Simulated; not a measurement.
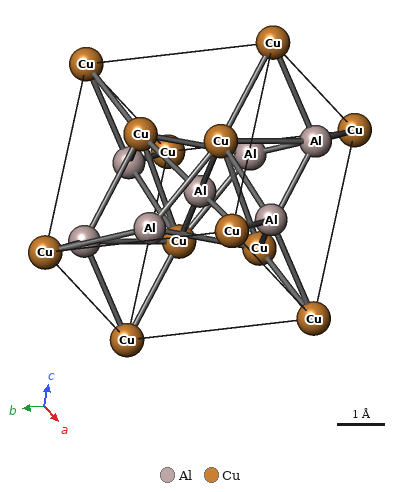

Figure 1. The structure as given in the input (ball-and-stick view of the cell of the calculation, seen at an oblique angle). An atom can appear more than once, as a periodic image.

# AlCu: single-point calculation

System: AlCu (10 atoms in the cell).
Method: DFT, PBEsol, plane waves, PAW, no spin polarisation.

The structure derives from a Materials Project entry.

**Input file**
```yaml
crystal:
  lattice:
    - [3.9736481528, 0.0063638716, 0.0023148325]
    - [1.9790400039, 5.8245587847, 0.0233857368]
    - [1.9868649696, 2.0557101403, 5.5017533602]
  atoms:
    - { symbol: Al, position: [0.5, 0.5, 0.5] }
    - { symbol: Al, position: [0.8445068528, 0.4590245494, 0.8520929719] }
    - { symbol: Al, position: [0.1554931472, 0.5409754506, 0.1479070281] }
    - { symbol: Al, position: [0.6217566819, 0.9923798576, 0.7641372048] }
    - { symbol: Al, position: [0.3782433181, 0.0076201424, 0.2358627952] }
    - { symbol: Cu, position: [0.0, 0.0, 0.0] }
    - { symbol: Cu, position: [0.7412723863, 0.2385480041, 0.2787336715] }
    - { symbol: Cu, position: [0.2587276137, 0.7614519959, 0.7212663285] }
    - { symbol: Cu, position: [0.8911260869, 0.7714666632, 0.4465509356] }
    - { symbol: Cu, position: [0.1088739131, 0.2285333368, 0.5534490644] }
basis:
  ecutwfc: 420
kpoints:
  mp_grid: { grid: [10, 6, 6] }
hamiltonian:
  xc: pbesol
scf:
  occupations: { method: tetrahedron_uncorrected }
  mixing: { algorithm: msr1, beta: 0.7 }
output:
  forces: true
  eigenvalues: true
  stress: true
```

Launched with:
```bash
dft run input.yaml --threads 2 --pin off --max-ram 5120MiB --backend cpu --events-out ev --progress --plain --runs-dir out
```

**Log**
```
Engine: dft, aarch64-unknown-linux-gnu
Pseudopotentials: kind: paw
Pseudopotential: Al, paw, valence charge 3, recommended cutoff 420 eV (normal), Al.paw
Pseudopotential: Cu, paw, valence charge 19, recommended cutoff 420 eV (normal), Cu.paw
Functional definition: PBEsol
  exchange = pbesol_x
  correlation = pbesol_c
Crystal: 10 atoms, lattice volume = 127.059 Å³
Basis set: ecut = 420 eV, 2473 PW (Γ), exchange–correlation on 54×90×90 points (8 copies of the dense FFT grid, shifted against one another)
Bands: 66, of which v1, the nominal top of the filled ones, is band 55 counted from 1 (54 counted from 0)
Symmetry: 2 space group operations
Space group: P-1 (ITA 2), of the structure as read, at distance tolerance 5.0e-5 Å
k-points: 184 of 360
Non-local potential: Al, projectors of the file, l = 0: 2, l = 1: 2, l = 2: 1
Non-local potential: Cu, projectors of the file, l = 0: 3, l = 1: 2, l = 2: 3, l = 3: 1
PAW form: soft (Blöchl's): semilocal exchange-correlation on the pseudo side does not see the compensation charge
PAW frozen core: Al, regenerated for the run's functional, and the local potential with it (the file was generated under x = pbe(κ = 0.804, μ = 0.2195149727645171), c = pbe(β = 0.06672455060314922))
PAW frozen core: Cu, regenerated for the run's functional, and the local potential with it (the file was generated under x = pbe(κ = 0.804, μ = 0.2195149727645171), c = pbe(β = 0.06672455060314922))
PAW one-centre angular grid: Al, 110 points (default); XC on 64 Gauss nodes
PAW one-centre angular grid: Cu, 590 points (default); XC on 64 Gauss nodes
Initial density: superposition of atomic densities (neutral atoms: chi_scale 0, normalization atom), corrected by the library's trained network
Initial wavefunctions: pseudopotential atomic-orbital guess
Functional: x = pbesol(κ = 0.804, μ = 0.12345679012345678), c = pbesol(β = 0.046)
SCF iter   1: F=—  HF=-35568.525461 eV  |F-HF|=—  |Δ(HF+E_count)|=         —  Δρ=1.24e-2  dr2=1.08e-1  ethr=1.77e-3  ⟨swp⟩=6.4  Hψ=47930  notcnv=0  defer=139
preconditioner: auto → Kerker (q_TF=auto, 2.664 Å⁻¹)  [metal: no gap  n_scr=46 (ndim 8)  ℏωp=27.6 eV  f_vac=0.000]
SCF iter   2: F=—  HF=-35568.565216 eV  |F-HF|=—  |Δ(HF+E_count)|=   3.98e-2  Δρ=1.78e-2  dr2=2.37e-1  ethr=9.83e-5  ⟨swp⟩=2.4  Hψ=25588  notcnv=0  defer=684
SCF iter   3: F=—  HF=-35568.501473 eV  |F-HF|=—  |Δ(HF+E_count)|=   6.37e-2  Δρ=1.85e-3  dr2=3.04e-3  ethr=9.83e-5  ⟨swp⟩=2.0  Hψ=22374  notcnv=0  defer=684
SCF iter   4: F=—  HF=-35568.501554 eV  |F-HF|=—  |Δ(HF+E_count)|=   8.11e-5  Δρ=2.10e-3  dr2=3.52e-3  ethr=2.76e-6  ⟨swp⟩=2.1  Hψ=20739  notcnv=0  defer=683
SCF iter   5: F=—  HF=-35568.500985 eV  |F-HF|=—  |Δ(HF+E_count)|=   5.69e-4  Δρ=7.02e-4  dr2=4.70e-4  ethr=2.76e-6  ⟨swp⟩=2.0  Hψ=22187  notcnv=0  defer=683
SCF iter   6: F=—  HF=-35568.500883 eV  |F-HF|=—  |Δ(HF+E_count)|=   1.02e-4  Δρ=1.04e-4  dr2=1.22e-5  ethr=4.27e-7  ⟨swp⟩=2.1  Hψ=18150  notcnv=0  defer=683
SCF iter   7: F=—  HF=-35568.500901 eV  |F-HF|=—  |Δ(HF+E_count)|=   1.74e-5  Δρ=1.27e-4  dr2=1.43e-5  ethr=1.11e-8  ⟨swp⟩=2.1  Hψ=18987  notcnv=0  defer=683
SCF iter   8: F=—  HF=-35568.500900 eV  |F-HF|=—  |Δ(HF+E_count)|=   2.77e-7  Δρ=1.10e-4  dr2=1.04e-5  ethr=1.11e-8  ⟨swp⟩=2.1  Hψ=22018  notcnv=0  defer=683
SCF iter   9: F=—  HF=-35568.500899 eV  |F-HF|=—  |Δ(HF+E_count)|=   1.73e-6  Δρ=4.82e-5  dr2=2.10e-6  ethr=9.47e-9  ⟨swp⟩=2.3  Hψ=15041  notcnv=0  defer=683
SCF iter  10: F=—  HF=-35568.500898 eV  |F-HF|=—  |Δ(HF+E_count)|=   3.83e-7  Δρ=1.29e-5  dr2=1.67e-7  ethr=1.91e-9  ⟨swp⟩=2.0  Hψ=16480  notcnv=0  defer=683
SCF iter  11: F=-35568.500898 eV  HF=-35568.500898 eV  |F-HF|=2.12e-9  |Δ(HF+E_count)|=   3.39e-8  Δρ=1.20e-6  dr2=2.18e-9  ethr=9.09e-11  ⟨swp⟩=7.2  Hψ=46650  notcnv=0
SCF 1 converged in 11 iterations: F = -35568.500898 eV  dr2 = 2.18e-9
  greatest PAW one-centre occupation: 1.000 electrons in one spin orbital (limit 2), on the Cu atom at site 9 (counted from 0), in its partial waves of l = 0
```

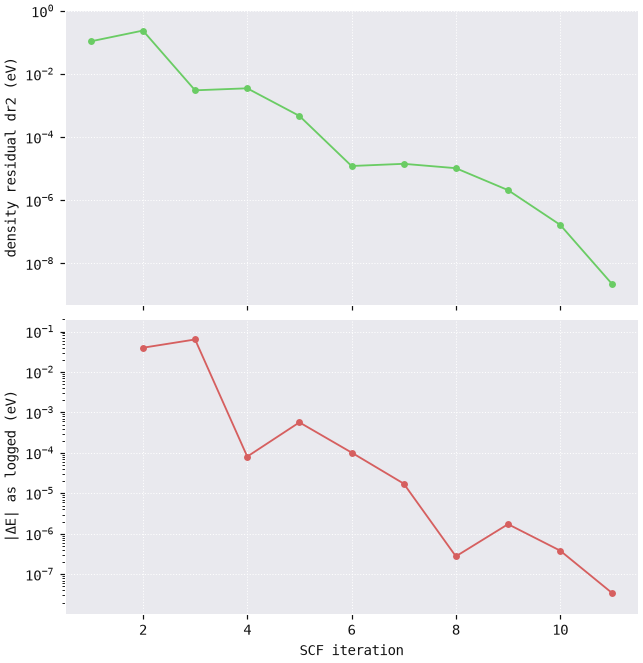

Figure 2. Convergence of the self-consistent field: density residual dr2 and size of the energy change against the SCF iteration. The residual comes down, with one marked jump up, by a factor of about 2, at step 2.

```
SCF converged after 11 iterations
Free energy (F): -35568.500898 eV
Harris-Foulkes:  -35568.500898 eV  (|F-HF|=2.12e-9)
Internal energy: -35568.500848 eV  (E = F + TS)
E sigma→0 (E₀):  -35568.500898 eV
Entropy (-TS):   -0.000050 eV (-0.005 meV/atom)
Fermi energy:    13.480669 eV
--- Per-component energies (eV) ---
  E_band       = -2112.123225
  E_kinetic    = 1632.469784
  E_local      = -27661.691487  (includes V_loc(G=0)·N_el)
  E_nonlocal   = 1985.960279
  E_hartree    = 12449.061499
  E_xc         = -655.100274
  E_vxc        = -739.843763  (∫ρ·V_xc dr)
  E_paw        = -10384.906158  (= ΣΔE_a)
  E_vpaw       = -2227.145305  (= ΣTr[D̂ρ^β])
  E_aug_tail   = 0.001225  (compensation charges beyond the density's cutoff)
  E_ewald      = -12935.422421
  E_core_change = 1.126706  (= ΣΔE_core)
  E_smearing   = -0.000050  (= −TS)
  E_closure    = -0.000000  (closes the sum)
  Σ components = -35568.500898   (vs F -35568.500898, Δ=0.00e0)
--- Forces (eV/Å), atoms counted from 1 ---
  atom   1  Al     0.00000000     0.00000000     0.00000000
  atom   2  Al    -0.00271245     0.02194655     0.00491687
  atom   3  Al     0.00271245    -0.02194655    -0.00491687
  atom   4  Al    -0.00032888    -0.01823720    -0.02278371
  atom   5  Al     0.00032888     0.01823720     0.02278371
  atom   6  Cu     0.00000000     0.00000000     0.00000000
  atom   7  Cu     0.00032552    -0.01087739     0.00045807
  atom   8  Cu    -0.00032552     0.01087739    -0.00045807
  atom   9  Cu    -0.00452349    -0.01948317     0.00987492
  atom  10  Cu     0.00452349     0.01948317    -0.00987492
  max |Σ_I F_I| component: 0.00e0 eV/Å
--- Stress (GPa, compression-positive) ---
       10.134501      -0.004079      -0.107518
       -0.004079      10.062300      -0.098866
       -0.107518      -0.098866       9.979114
  P = ⅓ Tr σ = 10.0586 GPa (100.586 kbar)
--- Band table (eV; the first three rows and the last of 184) ---
  k-point 0: bands = ["-100.2979", "-100.2977", "-100.2069", "-100.2067", "-100.1753", "-57.8473", "-57.8444", "-57.8048", "-57.8032", "-57.7838", "-57.7829", "-57.7458", "-57.7414", "-57.7397", "-57.7288", "-57.7204", "-57.6920", "-57.6913", "-57.6602", "-57.6410", "1.8944", "6.2188", "6.3432", "6.4245", "6.6545", "7.3943", "7.4226", "7.9784", "8.0616", "8.2553", "8.3057", "8.4516", "8.4667", "8.5317", "8.7030", "8.8917", "8.9323", "8.9642", "9.0888", "9.0992", "9.2848", "9.3251", "9.4520", "9.5154", "9.6393", "9.6907", "9.9063", "9.9796", "10.3533", "10.5386", "10.6669", "11.0577", "12.8235", "13.1895", "14.3775", "14.7909", "14.9233", "15.5848", "15.6327", "15.8777", "17.0703", "17.7365", "19.8706", "19.8707", "19.9563", "20.1702"]
  k-point 1: bands = ["-100.2979", "-100.2977", "-100.2069", "-100.2067", "-100.1753", "-57.8477", "-57.8440", "-57.8048", "-57.8032", "-57.7838", "-57.7828", "-57.7454", "-57.7416", "-57.7398", "-57.7287", "-57.7202", "-57.6923", "-57.6910", "-57.6604", "-57.6410", "2.0296", "5.2053", "6.0559", "6.7483", "7.0355", "7.4502", "7.6997", "8.0139", "8.0975", "8.2813", "8.4251", "8.4456", "8.4732", "8.4906", "8.7375", "8.7471", "8.8155", "8.9447", "9.1247", "9.2852", "9.3148", "9.3177", "9.5181", "9.6257", "9.6624", "9.7314", "9.8727", "9.9373", "10.2850", "10.5566", "10.8682", "11.5059", "12.4996", "13.4755", "14.0913", "14.1353", "14.7634", "15.4716", "15.8117", "16.3352", "17.5799", "17.9751", "18.6884", "18.7660", "19.2278", "19.6426"]
  k-point 2: bands = ["-100.2978", "-100.2977", "-100.2069", "-100.2067", "-100.1753", "-57.8485", "-57.8436", "-57.8049", "-57.8032", "-57.7838", "-57.7827", "-57.7445", "-57.7422", "-57.7401", "-57.7287", "-57.7197", "-57.6928", "-57.6907", "-57.6607", "-57.6410", "2.4220", "4.1271", "5.8214", "6.5183", "7.4061", "7.6640", "7.8454", "8.1153", "8.2614", "8.3911", "8.4392", "8.4626", "8.4686", "8.5300", "8.5939", "8.7196", "8.8323", "8.8704", "9.1968", "9.2781", "9.3358", "9.4914", "9.5744", "9.6954", "9.7954", "9.8138", "9.8619", "9.8952", "10.1750", "10.5375", "11.9778", "12.2660", "12.4038", "12.8826", "13.0448", "14.6000", "14.8360", "15.4516", "15.6575", "16.2436", "16.9258", "17.2692", "17.6014", "18.3365", "19.0437", "19.7843"]
  k-point 183: bands = ["-100.2977", "-100.2977", "-100.2071", "-100.2067", "-100.1753", "-57.8492", "-57.8450", "-57.8019", "-57.8017", "-57.7849", "-57.7847", "-57.7457", "-57.7435", "-57.7408", "-57.7270", "-57.7193", "-57.6920", "-57.6903", "-57.6605", "-57.6409", "4.4788", "4.7014", "6.7005", "6.7739", "7.0420", "7.0984", "7.5011", "7.5023", "8.0185", "8.2149", "8.3326", "8.5508", "8.6388", "8.7680", "8.8478", "8.9512", "8.9852", "9.0567", "9.0894", "9.1006", "9.2741", "9.3528", "9.5149", "9.5731", "9.6882", "9.7548", "9.8876", "10.0173", "10.0495", "10.1010", "10.1276", "10.2405", "10.8558", "11.1142", "12.0817", "12.7068", "13.6118", "15.8120", "15.8751", "17.8637", "17.9947", "18.2619", "18.5483", "18.7843", "19.1972", "19.5137"]
```

**Summary**

```tsv
quantity	value
outcome	converged
space group (tolerance 0.01 Å)	C2/m (12)
electrons treated	110
free energy	−35568.5009 eV
Fermi energy	13.481 eV
gap on the k-point mesh	none (metallic)
pressure	10.06 GPa
largest force (length of the vector)	0.029 eV/Å
hardware	2 threads of Arm Neoverse V2, 24 GiB of memory available, shared host
wall time	48 s (CPU time 95 s)
peak memory	1.1 GiB
```

Settings chosen away from the usual ones: scf.occupations.width removed; scf.occupations.method set to tetrahedron_uncorrected (from gaussian); scf.mixing.algorithm set to msr1; scf.mixing.beta set to 0.7. The cell is under a pressure of 10.1 GPa at this level, so it is not at its equilibrium volume.
